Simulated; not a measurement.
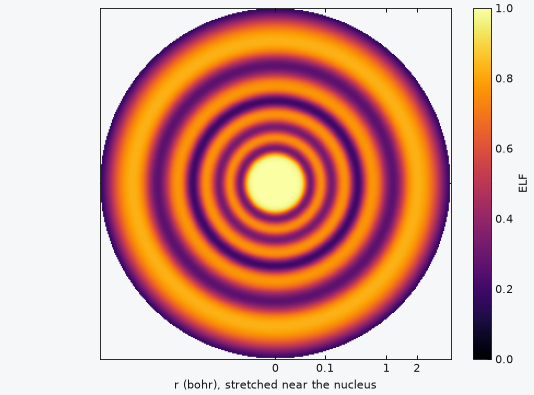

Figure 1. The electron localisation function as a disc about the nucleus, with the radius drawn as r to the power 0.35. Rings of low ELF, its minima, lie near r = 0.038, 0.15, 0.43 and 1.2 bohr and part the shells. Its maxima away from the nucleus lie near 0.079 bohr (0.75), 0.26 bohr (0.76), 0.70 bohr (0.77) and 2.1 bohr (0.83).

**Ba²⁺: atomic calculation**

Ba²⁺ (Z = 56, 54 electrons) in the configuration [Xe]. Computed at this level: scalar-relativistic Kohn-Sham, PBE, spin-unpolarised, spherical densities, finite nucleus (the in-house radial solver).

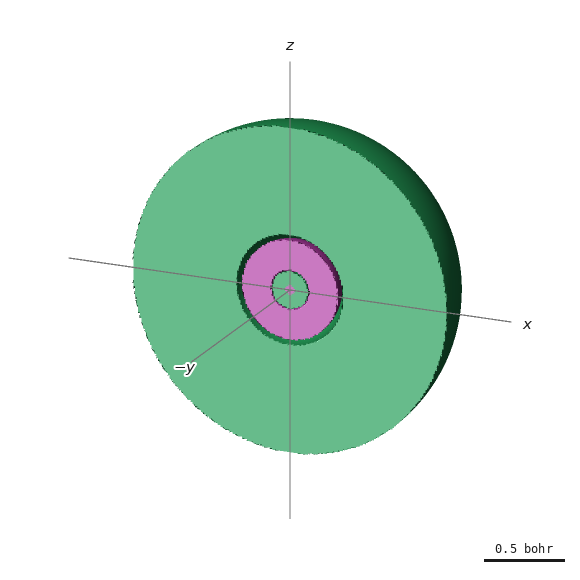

Figure 2. The 4s orbital. The radial function comes from the spherical calculation and is multiplied by a real spherical harmonic; the overall sign is chosen so that the largest lobe of P(r) is positive; at the scalar-relativistic level it is the large component. The surface of constant |ψ| that holds about 95 % of the electron is drawn, green where ψ is positive and pink where it is negative, with the half in front of the xz plane cut away and the cut face painted. It has no angular node and 3 radial nodes, at r = 0.0317, 0.126 and 0.345 bohr. The outermost maximum of P² lies at 0.625 bohr, ⟨r⟩ = 0.674 bohr, 90 % of the charge lies within 0.968 bohr, and the eigenvalue is −256.4 eV, with 2 electrons in the shell.

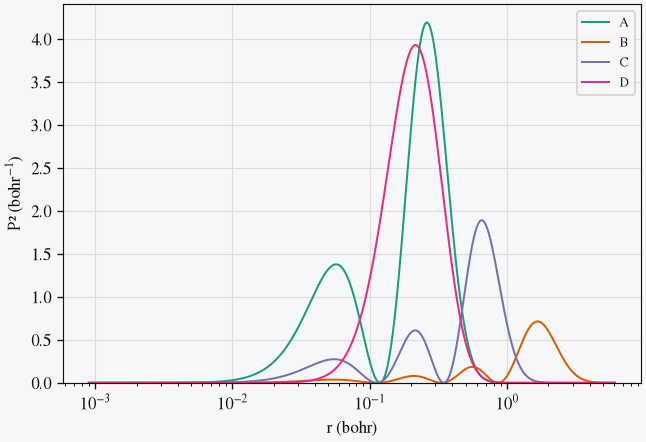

Figure 3. The radial probability densities P² of 3d, 4p, 5p and 3p. A is 3p; B is 5p; C is 4p; D is 3d. 3d: outer maximum at 0.215 bohr, ⟨r⟩ = 0.267 bohr, 0 nodes, eigenvalue −777.5 eV; 3p: outer maximum at 0.261 bohr, ⟨r⟩ = 0.290 bohr, 1 node, eigenvalue −1061 eV; 4p: outer maximum at 0.654 bohr, ⟨r⟩ = 0.715 bohr, 2 nodes, eigenvalue −193.5 eV; 5p: outer maximum at 1.67 bohr, ⟨r⟩ = 1.89 bohr, 3 nodes, eigenvalue −30.9 eV.

These pictures come from the run below.

## Input file
```
Z 56
configuration [Xe]
relativity scalar-relativistic
functional pbe,pbe
spin unpolarised
nucleus finite rms 4.8378 fm
c 137.035999084
```

Energies in input and log are in hartree, lengths in bohr (the nuclear radius in fm).

The run was one of a batch that the task file lists, launched with:
```bash
python <driver script> task.json out
```

## Output
```
1s      1   2.0000       -1369.61442975
2s      1   2.0000        -216.87407653
2p      1   6.0000        -194.53044021
3s      1   2.0000         -46.14264724
3p      1   6.0000         -38.97843769
3d      1  10.0000         -28.57139407
4s      1   2.0000          -9.42180051
4p      1   6.0000          -7.11071782
4d      1  10.0000          -3.75435353
5s      1   2.0000          -1.68968566
5p      1   6.0000          -1.13583281
Etot -8134.66716220436
Ekin 8586.828392459143
Encl -19658.01471270052
Eh 3133.7002760098076
Exc -197.18111797279187
err 1.0678527303455445e-09
it 15
```

## Slater integrals of the outer shells (hartree)

| integral | value |
| --- | --- |
| F0(5p,5p) | 0.4753 |
| F2(5p,5p) | 0.2570 |
| F0(5p,5s) | 0.5080 |
| G1(5p,5s) | 0.3400 |
| F0(5p,4d) | 0.5934 |
| F2(5p,4d) | 0.1686 |
| G1(5p,4d) | 0.0490 |
| G3(5p,4d) | 0.0471 |

## Results in brief

- outcome: converged
- total energy: −8134.6672 hartree
- kinetic energy: 8586.8284 hartree
- electron–nucleus energy: −19658.0147 hartree
- Hartree energy: 3133.7003 hartree
- exchange–correlation energy: −197.181118 hartree
- radius at density 0.001 e/bohr³: 3.74 bohr
- SCF iterations: 15
- hardware: 1 thread of Arm Neoverse V2, 23 GiB of memory available, shared host

Time and hardware: the run behind this took 0.11 s of wall time on one thread of Arm Neoverse V2. The machine was shared, so the time is rough.
